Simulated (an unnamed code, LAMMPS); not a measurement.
**Molecular dynamics of Li+ PF6- in ethyl methyl carbonate at 330 K (188 atoms)**

Aim: follow Li+ PF6- in ethyl methyl carbonate at 330 K (188 atoms) for a short time with forces from DFT, then look at structure and electrons in the last frame.

Method: Kohn-Sham DFT, PBEsol, PAW (set soft_2), plane waves, in the unnamed code.

## 1. Starting point

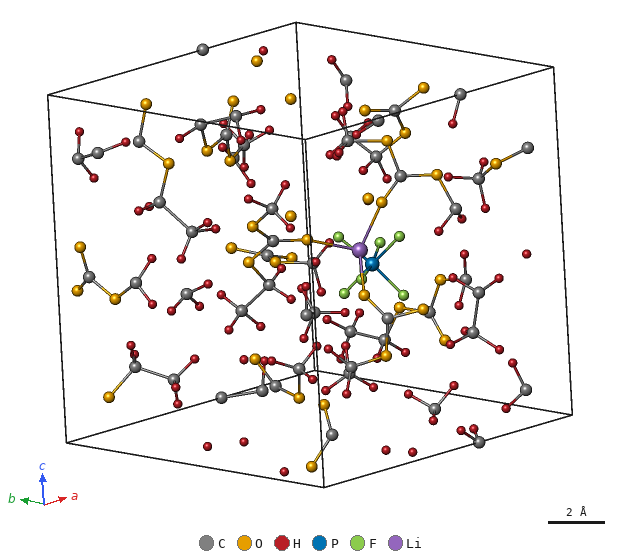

Start, viewed from a free direction; carbon grey, oxygen orange, hydrogen red, phosphorus blue, fluorine green, lithium purple. Bonds to atoms that aren't drawn are left out. Some periodic images of atoms are drawn too.

The cell holds 188 atoms: 48 C, 36 O, 96 H, 1 P, 6 F and 1 Li. Its edges and angles: a = 12.947 Å, b = 12.947 Å, c = 12.947 Å, α = 90.0°, β = 90.0°, γ = 90.0°. 12 ethyl methyl carbonate, 1 Li+, 1 PF6- placed at random, at 1.07 g/cm³; overlaps pushed apart, then 10 ps at 550 K with stiff harmonic cages for PF6 and BF4 with UFF radii; Joung-Cheatham ions (J. Phys. Chem. B 112, 9020 (2008)); MMFF94 bonds, angles, torsions, charges and radii (Halgren, J. Comput. Chem. 17, 490 (1996)) in harmonic and 12-6 forms; charges of ions scaled by 0.8. Snapshot after 30 ps at 330 K and fixed volume.

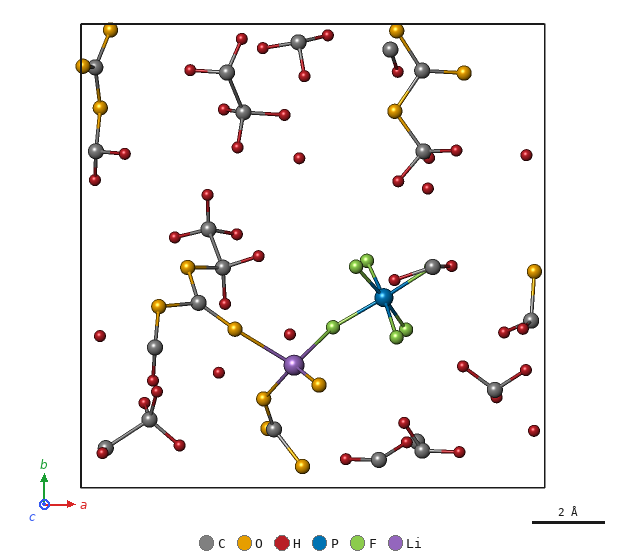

A slice 6 Å thick through the middle of the cell. Bonds to atoms that aren't drawn are left out.

Limits known from the start: The network of contacts between molecules at the start is that of the classical potential that made the cell. The functional has no dispersion term, which matters for the binding between molecules or layers. The density was typed from a rule of thumb and may lie off the real one at this temperature. Sampling is at Γ alone, for a cell whose shortest periodic width is 13 Å.

## 2. How the cell was made

A classical potential supplies the starting structure, since it reaches far longer times than DFT.

This step: classical MD, stiff harmonic cages for PF6 and BF4 with UFF radii; Joung-Cheatham ions (J. Phys. Chem. B 112, 9020 (2008)); MMFF94 bonds, angles, torsions, charges and radii (Halgren, J. Comput. Chem. 17, 490 (1996)) in harmonic and 12-6 forms; charges of ions scaled by 0.8 (LAMMPS 22 Jul 2025 - Update 4).

in.lmp reads:

```
# Li+ PF6- in ethyl methyl carbonate
units real
atom_style full
boundary p p p
bond_style harmonic
angle_style harmonic
dihedral_style opls
improper_style harmonic
special_bonds lj 0 0 0.5 coul 0 0 0.75
read_data data.lmp
neigh_modify delay 0 every 1 check yes one 4000
comm_modify cutoff 12.0
timestep 0.5
thermo_style custom step time temp pe press density
thermo_modify norm yes
# push overlapping molecules apart
pair_style soft 2.6
pair_coeff * * 0.0
variable a equal ramp(1,60)
fix ad all adapt 1 pair soft a * * v_a
velocity all create 550 38337 mom yes dist gaussian
fix lim all nve/limit 0.03
fix lan all langevin 550 550 50 38338 zero yes
thermo 1000
run 3000 post no
unfix ad
pair_style lj/cut/coul/long 9.0
pair_modify mix arithmetic tail yes
pair_coeff 1 1 0.0678 3.3680   # C
pair_coeff 2 2 0.0763 3.0430   # O
pair_coeff 3 3 0.0678 3.4070   # C
pair_coeff 4 4 0.0763 2.9870   # O
pair_coeff 5 5 0.0216 2.5400   # H
pair_coeff 6 6 0.3050 3.6946   # P
# [... 20 lines left out ...]
compute msd all msd com yes
thermo 7500
fix md all nvt temp 330 330 100
run 30000 post no
print "== T330: mean square displacement over the hold $(c_msd[4]:%.2f) A^2"
unfix md
uncompute msd
write_dump all custom T330.dump id type xs ys zs modify sort id
```

On the command line:

```sh
$ lmp -in in.lmp -log none -nocite
```

Numbers of over 12 decimals in the logs are rounded to 6 here.

The log of the run:

```text
LAMMPS (22 Jul 2025 - Update 4)
Reading data file ...
  orthogonal box = (0 0 0) to (12.94736 12.94736 12.94736)
  188 atoms
  orthogonal box = (0 0 0) to (12.94736 12.94736 12.94736)
  186 bonds
  276 angles
  228 dihedrals
  12 impropers
WARNING: Bond/angle/dihedral extent > half of periodic box length
   Step          Time           Temp          PotEng         Press         Density
         0   0              550            0.28206056     3464.9527      1.0719991
      1000   500            534.0238       1.6520409      17920.685      1.0719991
      2000   1000           543.27916      1.5324414      13339.062      1.0719991
      3000   1500           518.18101      1.6362796      13863.908      1.0719991
WARNING: Bond/angle/dihedral extent > half of periodic box length
3000 steps with 188 atoms
PPPM initialization ...
  G vector (1/distance) = 0.29994157
  grid = 8 8 8
  estimated relative force accuracy = 2.1888894e-05
WARNING: Bond/angle/dihedral extent > half of periodic box length
   Step          Time           Temp          PotEng         Press         Density
      3000   1500           518.18101     -1.6825685     -4214.7612      1.0719991
[... 17 lines left out ...]
2000 steps with 188 atoms
WARNING: Bond/angle/dihedral extent > half of periodic box length
   Step          Time           Temp          PotEng         Press         Density
      2000   1000           494.52249     -2.1716858      2906.1181      1.0719991
[... 5 lines left out ...]
WARNING: Bond/angle/dihedral extent > half of periodic box length
10000 steps with 188 atoms
WARNING: Bond/angle/dihedral extent > half of periodic box length
   Step          Time           Temp          PotEng         Press         Density
[... 4 lines left out ...]
WARNING: Bond/angle/dihedral extent > half of periodic box length
5000 steps with 188 atoms
WARNING: Bond/angle/dihedral extent > half of periodic box length
   Step          Time           Temp          PotEng         Press         Density
[... 2 lines left out ...]
     30000   29000          305.52123     -2.8325506      1548.3502      1.0719991
     37500   36500          341.87965     -2.7576614      2074.8998      1.0719991
     45000   44000          319.79231     -2.723501       10002.547      1.0719991
     47000   46000          333.96757     -2.8652126      1853.1188      1.0719991
WARNING: Bond/angle/dihedral extent > half of periodic box length
30000 steps with 188 atoms
== T330: mean square displacement over the hold 44.30 A^2
```

The input also reads data.lmp (atoms, bonds and types; not printed here).

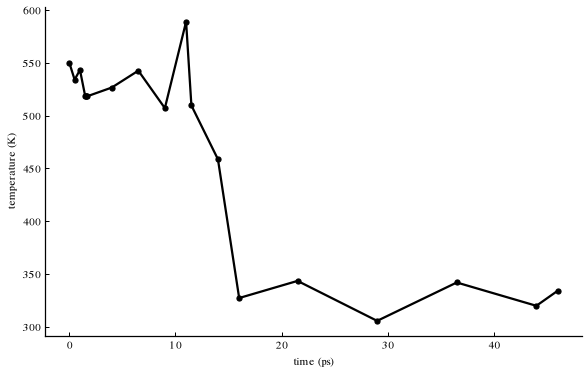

Temperature, plotted against time.

## 3. Single point at the start

The forces at the start show how far the geometry lies from a minimum of this functional.

input.yaml reads:

```yaml
crystal:
  lattice:
    - [12.94736, 0.0, 0.0]
    - [0.0, 12.94736, 0.0]
    - [0.0, 0.0, 12.94736]
  atoms:
    - { symbol: C, position: [0.27498, 0.55725, 0.37908] }
    - { symbol: C, position: [0.30605, 0.47439, 0.45747] }
    - { symbol: O, position: [0.23012, 0.47479, 0.53838] }
    - { symbol: C, position: [0.25361, 0.39852, 0.60454] }
    - { symbol: O, position: [0.3321, 0.34165, 0.59884] }
    - { symbol: O, position: [0.16784, 0.39047, 0.6653] }
    - { symbol: C, position: [0.15964, 0.30243, 0.72883] }
    - { symbol: H, position: [0.33626, 0.54634, 0.32303] }
    - { symbol: H, position: [0.27304, 0.63144, 0.41605] }
    - { symbol: H, position: [0.20249, 0.53963, 0.34163] }
    - { symbol: H, position: [0.38311, 0.49922, 0.48593] }
    - { symbol: H, position: [0.31089, 0.3963, 0.42558] }
    - { symbol: H, position: [0.2224, 0.30765, 0.78427] }
    - { symbol: H, position: [0.08538, 0.31958, 0.77024] }
    - { symbol: H, position: [0.15529, 0.23075, 0.6838] }
    - { symbol: C, position: [0.77102, 0.58385, 0.77198] }
    - { symbol: C, position: [0.75888, 0.47593, 0.73166] }
    - { symbol: O, position: [0.8105, 0.40787, 0.79775] }
    - { symbol: C, position: [0.74919, 0.38337, 0.87812] }
    - { symbol: O, position: [0.66156, 0.41414, 0.89244] }
    - { symbol: O, position: [0.80226, 0.31814, 0.94076] }
    - { symbol: C, position: [0.74883, 0.28931, 0.03241] }
    - { symbol: H, position: [0.74827, 0.64511, 0.71775] }
    - { symbol: H, position: [0.85353, 0.59359, 0.79404] }
    - { symbol: H, position: [0.72569, 0.59416, 0.84107] }
    - { symbol: H, position: [0.79975, 0.47794, 0.65929] }
    - { symbol: H, position: [0.67635, 0.44762, 0.71281] }
    - { symbol: H, position: [0.71813, 0.35863, 0.07283] }
    - { symbol: H, position: [0.6847, 0.23411, 0.01964] }
    - { symbol: H, position: [0.80367, 0.26328, 0.09194] }
    - { symbol: C, position: [0.66741, 0.94471, 0.68651] }
    - { symbol: C, position: [0.64259, 0.05972, 0.65905] }
    [... 150 atom lines left out ...]
    - { symbol: F, position: [0.54371, 0.34597, 0.44089] }
    - { symbol: F, position: [0.59333, 0.47653, 0.53514] }
    - { symbol: F, position: [0.68072, 0.32416, 0.53833] }
    - { symbol: F, position: [0.75556, 0.47522, 0.48569] }
    - { symbol: F, position: [0.70116, 0.34054, 0.36275] }
    - { symbol: Li, position: [0.45956, 0.26406, 0.55224] }
kpoints:
  mp_grid: { grid: [1, 1, 1] }
hamiltonian:
  xc: pbesol
scf:
  occupations: { method: gaussian, width: 0.05 }
output:
  forces: true
```

On the command line:

```sh
$ dft run input.yaml --threads 4 --pin off --max-ram 8192MiB --backend cpu --events-out ev --progress --plain --runs-dir out
```

The log of the run:

```text
Engine: dft, aarch64-unknown-linux-gnu
Pseudopotentials: kind: paw
Pseudopotential: C, paw, valence charge 4, recommended cutoff 420 eV (normal), C.paw
Pseudopotential: O, paw, valence charge 6, recommended cutoff 420 eV (normal), O.paw
Pseudopotential: H, paw, valence charge 1, recommended cutoff 420 eV (normal), H.paw
Pseudopotential: P, paw, valence charge 5, recommended cutoff 420 eV (normal), P.paw
Pseudopotential: F, paw, valence charge 7, recommended cutoff 420 eV (normal), F.paw
Pseudopotential: Li, paw, valence charge 3, recommended cutoff 420 eV (normal), Li.paw
[... 3 lines on functional and potentials left out ...]
Crystal: 188 atoms, lattice volume = 2170.419 Å³
Basis set: ecut = 420 eV, 42499 PW (Γ), exchange–correlation on 180×180×180 points (8 copies of the dense FFT grid, shifted against one another)
Bands: 465, of which v1, the nominal top of the filled ones, is band 277 counted from 1 (276 counted from 0)
Symmetry: 1 space group operations
Space group: P1 (ITA 1), of the structure as read, at distance tolerance 1.3e-4 Å
k-points: 1
[... 17 lines on functional and potentials left out ...]
Initial density: superposition of atomic densities (neutral atoms: chi_scale 0, normalization atom), corrected by the library's trained network
Initial wavefunctions: pseudopotential atomic-orbital guess
Functional: x = pbesol(κ = 0.804, μ = 0.123457), c = pbesol(β = 0.046)
SCF iter   1: F=—  HF=-39274.864995 eV  |F-HF|=—  |Δ(HF+E_count)|=         —  Δρ=7.66e-3  dr2=9.90e-1  ethr=1.77e-3  ⟨swp⟩=6.0  Hψ=2164  notcnv=0  defer=147
preconditioner: auto → Resta (q_TF=auto, 2.173 Å⁻¹)  ε∞=2.3  [insulator: Δε(μ)=4.969 eV  Ē_g=15.880 eV  σ=0.050 eV  W_gap=1.00  n_scr=388 (ndim 8)  ℏωp=18.2 eV  f_vac=0.308  D(μ)=0.00/eV (n_scr^D=0)  ε∞_Penn≈2.3]
SCF iter   2: F=—  HF=-39274.665295 eV  |F-HF|=—  |Δ(HF+E_count)|=   2.00e-1  Δρ=2.72e-3  dr2=1.56e-1  ethr=1.79e-4  ⟨swp⟩=3.0  Hψ=802  notcnv=0  defer=183
SCF iter   3: F=—  HF=-39274.664467 eV  |F-HF|=—  |Δ(HF+E_count)|=   8.28e-4  Δρ=1.31e-3  dr2=4.17e-2  ethr=2.82e-5  ⟨swp⟩=3.0  Hψ=565  notcnv=0  defer=39
automatic band count: iteration 3 solves 321 bands in place of 465: the levels show a gap, and the empty bands left out lie too high to hold charge; the band table lists the bands solved (type scf.n_extra_bands for more)
SCF iter   4: F=—  HF=-39274.671576 eV  |F-HF|=—  |Δ(HF+E_count)|=   7.11e-3  Δρ=4.79e-4  dr2=5.77e-3  ethr=7.52e-6  ⟨swp⟩=2.0  Hψ=529  notcnv=0  defer=39
SCF iter   5: F=—  HF=-39274.672287 eV  |F-HF|=—  |Δ(HF+E_count)|=   7.11e-4  Δρ=2.95e-4  dr2=1.82e-3  ethr=1.04e-6  ⟨swp⟩=3.0  Hψ=584  notcnv=0  defer=39
SCF iter   6: F=—  HF=-39274.672340 eV  |F-HF|=—  |Δ(HF+E_count)|=   5.31e-5  Δρ=9.02e-5  dr2=2.05e-4  ethr=3.28e-7  ⟨swp⟩=3.0  Hψ=552  notcnv=0  defer=39
SCF iter   7: F=—  HF=-39274.672384 eV  |F-HF|=—  |Δ(HF+E_count)|=   4.37e-5  Δρ=3.53e-5  dr2=2.53e-5  ethr=3.69e-8  ⟨swp⟩=5.0  Hψ=974  notcnv=0  defer=38
SCF iter   8: F=—  HF=-39274.672714 eV  |F-HF|=—  |Δ(HF+E_count)|=   3.30e-4  Δρ=1.46e-5  dr2=4.20e-6  ethr=4.56e-9  ⟨swp⟩=2.0  Hψ=559  notcnv=0  defer=38
SCF iter   9: F=—  HF=-39274.672716 eV  |F-HF|=—  |Δ(HF+E_count)|=   1.82e-6  Δρ=6.73e-6  dr2=9.04e-7  ethr=7.58e-10  ⟨swp⟩=3.0  Hψ=559  notcnv=0  defer=38
SCF iter  10: F=—  HF=-39274.672716 eV  |F-HF|=—  |Δ(HF+E_count)|=   1.81e-7  Δρ=2.49e-6  dr2=1.36e-7  ethr=1.63e-10  ⟨swp⟩=3.0  Hψ=586  notcnv=0  defer=38
SCF iter  11: F=-39274.672716 eV  HF=-39274.672716 eV  |F-HF|=3.91e-9  |Δ(HF+E_count)|=   5.24e-8  Δρ=1.06e-6  dr2=2.45e-8  ethr=1.81e-11  ⟨swp⟩=5.0  Hψ=1091  notcnv=0
SCF 1 converged in 11 iterations: F = -39274.672716 eV  dr2 = 2.45e-8
  greatest PAW one-centre occupation: 1.000 electrons in one spin orbital (limit 2), on the Li atom at site 187 (counted from 0), in its partial waves of l = 0
SCF converged after 11 iterations
Free energy (F): -39274.672716 eV
Harris-Foulkes:  -39274.672716 eV  (|F-HF|=3.91e-9)
Internal energy: -39274.672716 eV  (E = F + TS)
E sigma→0 (E₀):  -39274.672716 eV
Fermi energy:    0.589558 eV
--- Per-component energies (eV) ---
  E_band       = -5107.445803
  E_kinetic    = 13310.864736
  E_local      = -52354.721602  (includes V_loc(G=0)·N_el)
  E_nonlocal   = 3647.725178
  E_hartree    = 20165.377897
  E_xc         = -6257.650411
  E_vxc        = -7932.299722  (∫ρ·V_xc dr)
  E_paw        = -11863.613453  (= ΣΔE_a)
  E_vpaw       = -2109.743080  (= ΣTr[D̂ρ^β])
  E_aug_tail   = -0.028580  (compensation charges beyond the density's cutoff)
  E_ewald      = -5925.210422
  E_core_change = 2.583941  (= ΣΔE_core)
  E_smearing   = -0.000000  (= −TS)
  E_closure    = -0.000000  (closes the sum)
  Σ components = -39274.672716   (vs F -39274.672716, Δ=0.00e0)
--- Forces (eV/Å), atoms counted from 1 ---
  atom   1  C      0.44189756    -1.95243718     0.42562716
  atom   2  C     -0.09508934     1.83677256    -0.60010735
  atom   3  O      1.30240504    -0.77232694     0.34993074
  atom   4  C     -0.50748161    -1.09195581    -0.22006305
  atom   5  O     -2.36734338     1.45894600     0.89431927
  atom   6  O      1.67142054     0.36298990    -1.31935787
  atom   7  C     -0.82234266     0.70748967     0.64963555
  atom   8  H      0.34008614     0.71245566    -0.66867542
  atom   9  H      0.12607749     0.80787175     0.10086717
  atom  10  H     -0.63493845    -0.02593221    -0.18837769
  atom  11  H     -0.22683742    -0.47538010     0.25514808
  atom  12  H      0.07106442    -0.11399643    -0.20500900
  atom  13  H      0.36308399    -0.66203120     0.36327176
  atom  14  H      0.59808531    -0.63971132    -0.21697733
[...]
atom 187  F      0.98994287    -0.14316621     0.13808400
  atom 188  Li    -0.03023818     0.46908648     0.19935940
  max |Σ_I F_I| component: 7.60e-5 eV/Å
```

The job ended after 23 s (4 threads of Arm Neoverse V2, shared host; peak memory 3 GiB).

Reading the cycles: dr2 is the Hartree energy of the density residual (eV), the measure of convergence; HF is the Harris–Foulkes estimate of the energy, which meets the free energy F at convergence.

Read from the output:

| Item | Value |
| --- | --- |
| free energy | -39274.6727 eV |
| free energy per atom | -208.9078 eV/atom |
| SCF cycles | 11 |
| r.m.s. force component | 0.8945 eV/Å |
| longest force | 4.56 eV/Å |
| Fermi energy | 0.5896 eV |

The r.m.s. force component of 0.89 eV/Å sets the starting point.

Neighbours are counted within 1.34 Å (H-C), 1.85 Å (C-C), 1.73 Å (C-O), 2.43 Å (O-Li), 2.46 Å (F-Li), 2.00 Å (F-P).

Length of the force by element and coordination:

| element | coordination | atoms | mean length of the force (eV/Å) | spread | least | most |
| --- | --- | --- | --- | --- | --- | --- |
| C | all | 48 | 1.87 | 0.942 | 0.487 | 4.56 |
| C | 3 | 12 | 1.75 | 0.912 | 0.690 | 3.80 |
| C | 4 | 36 | 1.91 | 0.948 | 0.487 | 4.56 |
| F | all | 6 | 1.38 | 0.398 | 0.973 | 2.17 |
| F | 1 | 5 | 1.36 | 0.435 | 0.973 | 2.17 |
| F | 2 | 1 | 1.44 | 0 | 1.44 | 1.44 |
| H | all | 96 | 0.820 | 0.438 | 0.148 | 2.58 |
| Li | all | 1 | 0.511 | 0 | 0.511 | 0.511 |
| O | all | 36 | 1.69 | 1.09 | 0.183 | 4.40 |
| O | 1 | 9 | 1.42 | 0.906 | 0.664 | 3.36 |
| O | 2 | 27 | 1.78 | 1.13 | 0.183 | 4.40 |
| P | all | 1 | 0.730 | 0 | 0.730 | 0.730 |

(Continued in part 2 of 3.)

[Logs are printed without paths, hosts, clocks, repeated set-up lines and the standing remarks that a program may print on its own settings, such as how far it seeks lower states.]

[Hosts, paths, dates, database ids (printed as entryN), source tags and the programs' standing remarks are cut or masked in the printed files.]

[The MMFF94 radii named for the starting cell were scaled by 0.96; in molecules described by MMFF94, hydrogen bound to N, O or S took a small fixed 12-6 site in their place.]
